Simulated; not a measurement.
## Geometry relaxation of MoS2 (part 1 of 2)

The run: geometry relaxation of MoS2 (P1, 6 atoms in the cell). Method and program: DFT PBE+D3(BJ), scalar-relativistic, plane waves, PAW, no spin polarisation.

The structure derives from an entry of the Crystallography Open Database. It belongs to a series of runs on one base structure; here: cell sheared at random, sigma 0.03, atoms nudged by 0.01 A; relaxed back.

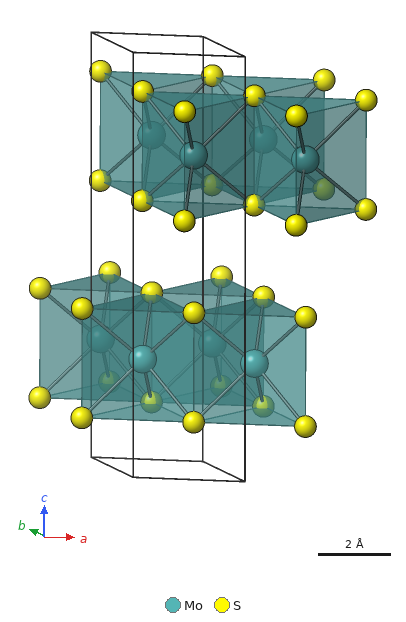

The starting structure (polyhedral view of the cell of the calculation, repeated 2 × 2 × 1, seen slightly off an axis; polyhedra are completed across the faces of the cell). An atom can appear more than once, as a periodic image.

The input:
```yaml
crystal:
  lattice:
    - [3.1658811899, 0.009499393, -0.0179129153]
    - [-1.5747138794, 2.6938930688, -0.0014643729]
    - [-0.0687699278, -0.0461959604, 12.1548550091]
  atoms:
    - { symbol: Mo, position: [0.3339207722, 0.6632366371, 0.2500982692] }
    - { symbol: Mo, position: [0.6653783582, 0.3345217898, 0.7487584088] }
    - { symbol: S, position: [0.3304949599, 0.664632309, 0.6227075137] }
    - { symbol: S, position: [0.6653746678, 0.3320923117, 0.1207916473] }
    - { symbol: S, position: [0.3365816679, 0.6732505783, 0.8795433153] }
    - { symbol: S, position: [0.668249574, 0.3322663742, 0.3781008456] }
basis:
  ecutwfc: 420
kpoints:
  mp_grid: { grid: [12, 12, 2] }
hamiltonian:
  xc: pbe
  dispersion: d3bj
scf:
  occupations: { method: gaussian, width: 0.05 }
output:
  forces: true
  stress: true
  eigenvalues: true
relax:
  adjacent_minimum: "off"
  f_tol: 0.01
  max_steps: 80
  cell: { stress_tol: 0.1 }
```

Hardware: 2 threads of Intel Xeon @ 2.90GHz (Ice Lake), 192 GiB of memory available, shared host.

Run as:
```bash
dft run input.yaml --threads 2 --pin off --max-ram 5120MiB --backend cpu --events-out ev --progress --plain --runs-dir out
```

What the program printed:
```
Engine: dft, x86_64-unknown-linux-gnu
Pseudopotentials: kind: paw
Pseudopotential: Mo, paw, valence charge 14, recommended cutoff 420 eV (normal), Mo.paw
Pseudopotential: S, paw, valence charge 6, recommended cutoff 420 eV (normal), S.paw
Functional definition: PBE
  parameter kappa = 0.804
  parameter beta = 0.06672455060314922
  exchange = pbe_x(kappa = kappa, mu = beta*pi^2/3)
  correlation = pbe_c(beta = beta)
Crystal: 6 atoms, lattice volume = 103.840 Å³
Basis set: ecut = 420 eV, 2017 PW (Γ), exchange–correlation on 48×48×180 points (8 copies of the dense FFT grid, shifted against one another)
Bands: 32, of which v1, the nominal top of the filled ones, is band 26 counted from 1 (25 counted from 0)
Symmetry: 1 space group operations
Space group: P1 (ITA 1), of the structure as read, at distance tolerance 4.7e-5 Å
k-points: 148 of 288 (time reversal used)
Non-local potential: Mo, projectors of the file, l = 0: 3, l = 1: 2, l = 2: 2, l = 3: 1
Non-local potential: S, projectors of the file, l = 0: 2, l = 1: 2, l = 2: 2
PAW form: soft (Blöchl's): semilocal exchange-correlation on the pseudo side does not see the compensation charge
PAW one-centre angular grid: Mo, 590 points (default); XC on 64 Gauss nodes
PAW one-centre angular grid: S, 110 points (default); XC on 64 Gauss nodes
Initial density: superposition of atomic densities (neutral atoms: chi_scale 0, normalization atom), corrected by the library's trained network
Initial wavefunctions: pseudopotential atomic-orbital guess
Functional: x = pbe(κ = 0.804, μ = 0.2195149727645171), c = pbe(β = 0.06672455060314922)
SCF iter   1: F=—  HF=-13528.051729 eV  |F-HF|=—  |Δ(HF+E_count)|=         —  Δρ=5.71e-3  dr2=9.25e-3  ethr=1.77e-3  ⟨swp⟩=6.6  Hψ=20801  notcnv=0
preconditioner: auto → Resta (q_TF=auto, 2.431 Å⁻¹)  ε∞=8.7  [insulator: Δε(μ)=0.811 eV  Ē_g=7.872 eV  σ=0.050 eV  W_gap=1.00  n_scr=26 (ndim 8)  ℏωp=21.9 eV  f_vac=0.011  D(μ)=0.00/eV (n_scr^D=0)  ε∞_Penn≈8.7]
SCF iter   2: F=—  HF=-13528.059561 eV  |F-HF|=—  |Δ(HF+E_count)|=   7.83e-3  Δρ=3.25e-3  dr2=2.58e-3  ethr=1.78e-5  ⟨swp⟩=2.0  Hψ=8576  notcnv=0  defer=1
SCF iter   3: F=—  HF=-13528.064312 eV  |F-HF|=—  |Δ(HF+E_count)|=   4.75e-3  Δρ=8.19e-4  dr2=1.42e-3  ethr=4.96e-6  ⟨swp⟩=2.0  Hψ=6691  notcnv=0  defer=1
SCF iter   4: F=—  HF=-13528.064209 eV  |F-HF|=—  |Δ(HF+E_count)|=   1.03e-4  Δρ=1.24e-4  dr2=1.40e-5  ethr=2.73e-6  ⟨swp⟩=2.0  Hψ=6151  notcnv=0  defer=1
SCF iter   5: F=—  HF=-13528.064311 eV  |F-HF|=—  |Δ(HF+E_count)|=   1.03e-4  Δρ=5.92e-5  dr2=3.50e-6  ethr=2.70e-8  ⟨swp⟩=2.0  Hψ=6757  notcnv=0  defer=1
SCF iter   6: F=—  HF=-13528.064314 eV  |F-HF|=—  |Δ(HF+E_count)|=   2.36e-6  Δρ=1.42e-5  dr2=5.54e-7  ethr=6.72e-9  ⟨swp⟩=2.0  Hψ=6573  notcnv=0  defer=1
SCF iter   7: F=-13528.064314 eV  HF=-13528.064314 eV  |F-HF|=1.49e-8  |Δ(HF+E_count)|=   1.53e-8  Δρ=5.74e-6  dr2=4.29e-8  ethr=1.92e-10  ⟨swp⟩=8.2  Hψ=19086  notcnv=0
SCF 1 converged in 7 iterations: F = -13528.064314 eV  dr2 = 4.29e-8
  greatest PAW one-centre occupation: 0.998 electrons in one spin orbital (limit 2), on the Mo atom at site 1 (counted from 0), in its partial waves of l = 0
relax step   1: F+E_penalty+E_count = -13528.06431381 eV  Δ(F+E_penalty+E_count) = +0.000e0 eV  max|allowed force component| = 9.041e-1 eV/Å  Δτ_max = 0.0000 Å  P = +1.196 GPa  Ω = 103.840 Å³  (7 SCF iters, dr2 threshold 1.00e-7 eV, accepted)
Crystal: 6 atoms, lattice volume = 103.589 Å³
Basis set: ecut = 420 eV, 2031 PW (Γ), exchange–correlation on 48×48×180 points (8 copies of the dense FFT grid, shifted against one another)
Initial density: handed on by an earlier stage of this run
Initial wavefunctions: those handed on with the density
iter 1 solved again at ethr=7.00e-5 eV; its pass at ethr=3.10e-3 eV (dr2=3.64e-2 eV) is discarded
SCF iter   1: F=—  HF=-13528.090809 eV  |F-HF|=—  |Δ(HF+E_count)|=         —  Δρ=7.29e-3  dr2=3.77e-2  ethr=7.00e-5  ⟨swp⟩=1.4  Hψ=27191  notcnv=0
preconditioner: auto → Resta (q_TF=auto, 2.432 Å⁻¹)  ε∞=8.8  [insulator: Δε(μ)=0.730 eV  Ē_g=7.835 eV  σ=0.050 eV  W_gap=1.00  n_scr=26 (ndim 8)  ℏωp=21.9 eV  f_vac=0.008  D(μ)=0.00/eV (n_scr^D=0)  ε∞_Penn≈8.8]
SCF iter   2: F=—  HF=-13528.085588 eV  |F-HF|=—  |Δ(HF+E_count)|=   5.22e-3  Δρ=4.15e-3  dr2=1.19e-2  ethr=7.00e-5  ⟨swp⟩=1.0  Hψ=4736  notcnv=0
SCF iter   3: F=—  HF=-13528.083718 eV  |F-HF|=—  |Δ(HF+E_count)|=   1.87e-3  Δρ=3.67e-4  dr2=8.72e-5  ethr=2.28e-5  ⟨swp⟩=2.8  Hψ=8371  notcnv=0
SCF iter   4: F=—  HF=-13528.083759 eV  |F-HF|=—  |Δ(HF+E_count)|=   4.08e-5  Δρ=8.34e-5  dr2=9.06e-6  ethr=1.68e-7  ⟨swp⟩=2.4  Hψ=8006  notcnv=0
SCF iter   5: F=—  HF=-13528.083765 eV  |F-HF|=—  |Δ(HF+E_count)|=   5.85e-6  Δρ=2.40e-5  dr2=1.07e-6  ethr=1.74e-8  ⟨swp⟩=2.0  Hψ=6663  notcnv=0
SCF iter   6: F=-13528.083766 eV  HF=-13528.083766 eV  |F-HF|=4.26e-8  |Δ(HF+E_count)|=   1.12e-6  Δρ=5.90e-6  dr2=7.30e-8  ethr=1.15e-9  ⟨swp⟩=5.9  Hψ=19275  notcnv=0
SCF 2 converged in 6 iterations: F = -13528.083766 eV  dr2 = 7.30e-8
  greatest PAW one-centre occupation: 0.998 electrons in one spin orbital (limit 2), on the Mo atom at site 0 (counted from 0), in its partial waves of l = 0
relax step   2: F+E_penalty+E_count = -13528.08376626 eV  Δ(F+E_penalty+E_count) = -1.945e-2 eV  max|allowed force component| = 2.243e-1 eV/Å  Δτ_max = 0.0806 Å  P = -0.197 GPa  Ω = 103.589 Å³  energy of the carried Pulay correction = +3.028e-5 eV  (6 SCF iters, dr2 threshold 6.00e-7 eV, accepted)
Crystal: 6 atoms, lattice volume = 104.041 Å³
Basis set: ecut = 420 eV, 2009 PW (Γ), exchange–correlation on 48×48×180 points (8 copies of the dense FFT grid, shifted against one another)
iter 1 solved again at ethr=5.95e-5 eV; its pass at ethr=3.10e-3 eV (dr2=3.10e-2 eV) is discarded
SCF iter   1: F=—  HF=-13528.101082 eV  |F-HF|=—  |Δ(HF+E_count)|=         —  Δρ=5.91e-3  dr2=3.21e-2  ethr=5.95e-5  ⟨swp⟩=1.2  Hψ=25203  notcnv=0
preconditioner: auto → Resta (q_TF=auto, 2.430 Å⁻¹)  ε∞=8.8  [insulator: Δε(μ)=0.801 eV  Ē_g=7.822 eV  σ=0.050 eV  W_gap=1.00  n_scr=26 (ndim 8)  ℏωp=21.8 eV  f_vac=0.010  D(μ)=0.00/eV (n_scr^D=0)  ε∞_Penn≈8.8]
SCF iter   2: F=—  HF=-13528.097670 eV  |F-HF|=—  |Δ(HF+E_count)|=   3.41e-3  Δρ=3.07e-3  dr2=5.42e-3  ethr=5.95e-5  ⟨swp⟩=1.7  Hψ=4985  notcnv=0
SCF iter   3: F=—  HF=-13528.097040 eV  |F-HF|=—  |Δ(HF+E_count)|=   6.30e-4  Δρ=1.23e-3  dr2=1.40e-3  ethr=1.04e-5  ⟨swp⟩=2.4  Hψ=7061  notcnv=0
SCF iter   4: F=—  HF=-13528.096990 eV  |F-HF|=—  |Δ(HF+E_count)|=   4.95e-5  Δρ=3.22e-4  dr2=2.23e-4  ethr=2.70e-6  ⟨swp⟩=2.1  Hψ=6498  notcnv=0
SCF iter   5: F=—  HF=-13528.097043 eV  |F-HF|=—  |Δ(HF+E_count)|=   5.22e-5  Δρ=1.07e-4  dr2=1.28e-5  ethr=4.29e-7  ⟨swp⟩=2.0  Hψ=6325  notcnv=0
SCF iter   6: F=—  HF=-13528.097049 eV  |F-HF|=—  |Δ(HF+E_count)|=   6.72e-6  Δρ=2.55e-5  dr2=1.12e-6  ethr=2.47e-8  ⟨swp⟩=2.0  Hψ=6757  notcnv=0
SCF iter   7: F=-13528.097051 eV  HF=-13528.097051 eV  |F-HF|=2.94e-8  |Δ(HF+E_count)|=   1.25e-6  Δρ=5.88e-6  dr2=8.82e-8  ethr=1.15e-9  ⟨swp⟩=5.6  Hψ=18953  notcnv=0
SCF 3 converged in 7 iterations: F = -13528.097051 eV  dr2 = 8.82e-8
relax step   3: F+E_penalty+E_count = -13528.09705069 eV  Δ(F+E_penalty+E_count) = -1.328e-2 eV  max|allowed force component| = 5.669e-2 eV/Å  Δτ_max = 0.0515 Å  P = -0.174 GPa  Ω = 104.041 Å³  energy of the carried Pulay correction = -2.423e-5 eV  (7 SCF iters, dr2 threshold 6.00e-7 eV, accepted)
Crystal: 6 atoms, lattice volume = 103.807 Å³
iter 1 solved again at ethr=1.37e-6 eV; its pass at ethr=3.10e-3 eV (dr2=7.13e-4 eV) is discarded
SCF iter   1: F=—  HF=-13528.097814 eV  |F-HF|=—  |Δ(HF+E_count)|=         —  Δρ=7.91e-4  dr2=6.58e-4  ethr=1.37e-6  ⟨swp⟩=2.9  Hψ=25084  notcnv=0
preconditioner: auto → Resta (q_TF=auto, 2.431 Å⁻¹)  ε∞=8.8  [insulator: Δε(μ)=0.784 eV  Ē_g=7.836 eV  σ=0.050 eV  W_gap=1.00  n_scr=26 (ndim 8)  ℏωp=21.9 eV  f_vac=0.009  D(μ)=0.00/eV (n_scr^D=0)  ε∞_Penn≈8.8]
SCF iter   2: F=—  HF=-13528.097750 eV  |F-HF|=—  |Δ(HF+E_count)|=   6.39e-5  Δρ=4.30e-4  dr2=1.66e-4  ethr=1.27e-6  ⟨swp⟩=1.0  Hψ=4739  notcnv=0
SCF iter   3: F=—  HF=-13528.097794 eV  |F-HF|=—  |Δ(HF+E_count)|=   4.43e-5  Δρ=5.50e-5  dr2=4.07e-6  ethr=3.19e-7  ⟨swp⟩=2.1  Hψ=6777  notcnv=0
iter 4 did not close the SCF: its close was put off for the readings that it lacked (scf_convergence_deferred on its scf_iter line)
SCF iter   4: F=-13528.097795 eV  HF=-13528.097794 eV  |F-HF|=1.81e-7  |Δ(HF+E_count)|=   4.22e-7  Δρ=1.35e-5  dr2=2.25e-7  ethr=7.83e-9  ⟨swp⟩=2.3  Hψ=6997  notcnv=0
iter 5 did not close the SCF: its close was put off for the readings that it lacked (scf_convergence_deferred on its scf_iter line)
SCF iter   5: F=-13528.097795 eV  HF=-13528.097795 eV  |F-HF|=1.28e-8  |Δ(HF+E_count)|=   2.18e-7  Δρ=3.44e-6  dr2=2.83e-8  ethr=4.32e-10  ⟨swp⟩=2.0  Hψ=6926  notcnv=0
SCF iter   6: F=-13528.097795 eV  HF=-13528.097795 eV  |F-HF|=7.46e-10  |Δ(HF+E_count)|=   2.71e-8  Δρ=8.50e-7  dr2=1.63e-9  ethr=5.45e-11  ⟨swp⟩=2.1  Hψ=14680  notcnv=0
SCF 4 converged in 6 iterations: F = -13528.097795 eV  dr2 = 1.63e-9
relax step   4: F+E_penalty+E_count = -13528.09779457 eV  Δ(F+E_penalty+E_count) = -7.439e-4 eV  max|allowed force component| = 1.778e-3 eV/Å  Δτ_max = 0.0072 Å  P = +0.032 GPa  Ω = 103.807 Å³  energy of the carried Pulay correction = +3.995e-6 eV  (6 SCF iters, dr2 threshold 6.00e-7 eV, accepted)
Basis set: ecut = 420 eV, 2009 PW (Γ), exchange–correlation on 48×48×162 points (8 copies of the dense FFT grid, shifted against one another)
Initial wavefunctions: pseudopotential atomic-orbital guess (no wavefunctions were taken with the density)
iter 1 solved again at ethr=1.20e-7 eV; its pass at ethr=3.10e-3 eV (dr2=6.24e-5 eV) is discarded
SCF iter   1: F=—  HF=-13528.097760 eV  |F-HF|=—  |Δ(HF+E_count)|=         —  Δρ=4.15e-5  dr2=8.91e-8  ethr=1.20e-7  ⟨swp⟩=3.6  Hψ=35198  notcnv=0
preconditioner: auto → Resta (q_TF=auto, 2.431 Å⁻¹)  ε∞=8.8  [insulator: Δε(μ)=0.784 eV  Ē_g=7.834 eV  σ=0.050 eV  W_gap=1.00  n_scr=26 (ndim 8)  ℏωp=21.9 eV  f_vac=0.009  D(μ)=0.00/eV (n_scr^D=0)  ε∞_Penn≈8.8]
SCF iter   2: F=—  HF=-13528.097786 eV  |F-HF|=—  |Δ(HF+E_count)|=   2.58e-5  Δρ=2.10e-5  dr2=2.25e-8  ethr=1.71e-10  ⟨swp⟩=2.6  Hψ=8590  notcnv=0
SCF iter   3: F=—  HF=-13528.097789 eV  |F-HF|=—  |Δ(HF+E_count)|=   3.50e-6  Δρ=1.55e-6  dr2=5.16e-10  ethr=4.33e-11  ⟨swp⟩=2.6  Hψ=8565  notcnv=0
iter 4 did not close the SCF: its close was put off for the readings that it lacked (scf_convergence_deferred on its scf_iter line)
SCF iter   4: F=-13528.097789 eV  HF=-13528.097789 eV  |F-HF|=1.75e-10  |Δ(HF+E_count)|=   1.35e-8  Δρ=3.40e-7  dr2=7.10e-11  ethr=1.00e-12  ⟨swp⟩=2.1  Hψ=6678  notcnv=0
iter 5 did not close the SCF: its close was put off for the readings that it lacked (scf_convergence_deferred on its scf_iter line)
SCF iter   5: F=-13528.097789 eV  HF=-13528.097789 eV  |F-HF|=1.64e-11  |Δ(HF+E_count)|=  1.75e-10  Δρ=6.86e-8  dr2=8.37e-12  ethr=1.00e-12  ⟨swp⟩=1.5  Hψ=4942  notcnv=0
iter 6 did not close the SCF: its close was put off for the readings that it lacked (scf_convergence_deferred on its scf_iter line)
SCF iter   6: F=-13528.097789 eV  HF=-13528.097789 eV  |F-HF|=0.00e0  |Δ(HF+E_count)|=  2.18e-11  Δρ=2.09e-8  dr2=7.76e-13  ethr=1.00e-12  ⟨swp⟩=1.0  Hψ=4736  notcnv=0
iter 7 did not close the SCF: its close was put off for the readings that it lacked (scf_convergence_deferred on its scf_iter line)
SCF iter   7: F=-13528.097789 eV  HF=-13528.097789 eV  |F-HF|=7.28e-12  |Δ(HF+E_count)|=  1.82e-12  Δρ=6.70e-9  dr2=7.04e-14  ethr=1.00e-12  ⟨swp⟩=1.0  Hψ=4736  notcnv=0
SCF iter   8: F=-13528.097789 eV  HF=-13528.097789 eV  |F-HF|=1.82e-12  |Δ(HF+E_count)|=  1.82e-12  Δρ=1.76e-9  dr2=4.81e-15  ethr=1.00e-12  ⟨swp⟩=1.4  Hψ=10259  notcnv=0
SCF 5 converged in 8 iterations: F = -13528.097789 eV  dr2 = 4.81e-15
relax step   5: F+E_penalty+E_count = -13528.09778939 eV  Δ(F+E_penalty+E_count) = +5.188e-6 eV  max|allowed force component| = 1.781e-3 eV/Å  Δτ_max = 0.0000 Å  P = +0.032 GPa  Ω = 103.807 Å³  stress off target by 5.02e-2 GPa  SCF on the basis re-selected at this cell (its energy is not comparable with the rows above)  (8 SCF iters)
```

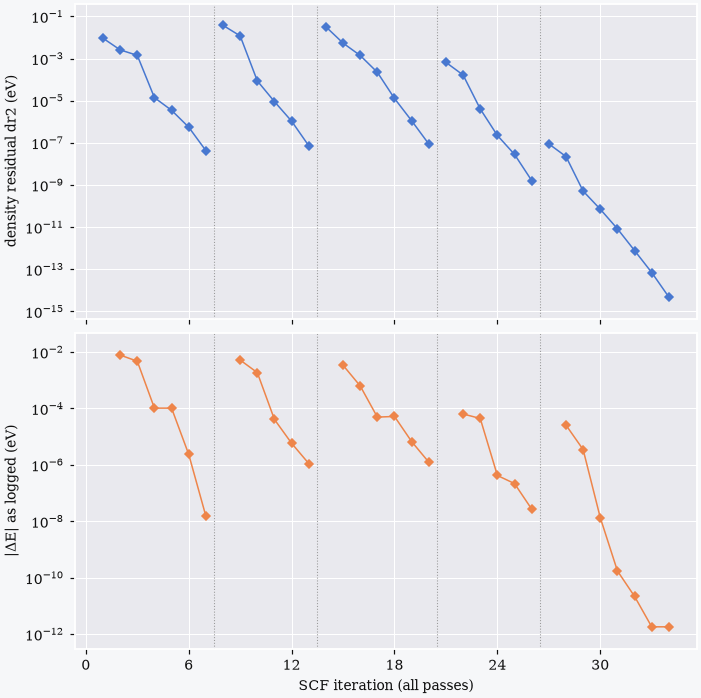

Convergence of the self-consistent field: density residual dr2 and size of the energy change against the SCF iteration. The dotted lines part the SCF passes of the relaxation: geometry steps, rejected trials and re-solves on a re-selected basis. The 5 passes take 6 to 8 iterations each, 34 in all.

Timing: the PBE+D3(BJ) cell relaxation behind this (6 atoms in its input) needed 94 s of wall time on 2 threads of Intel Xeon Platinum 8375C (Ice Lake). The machine was shared, so the time is rough. The program was a development build.
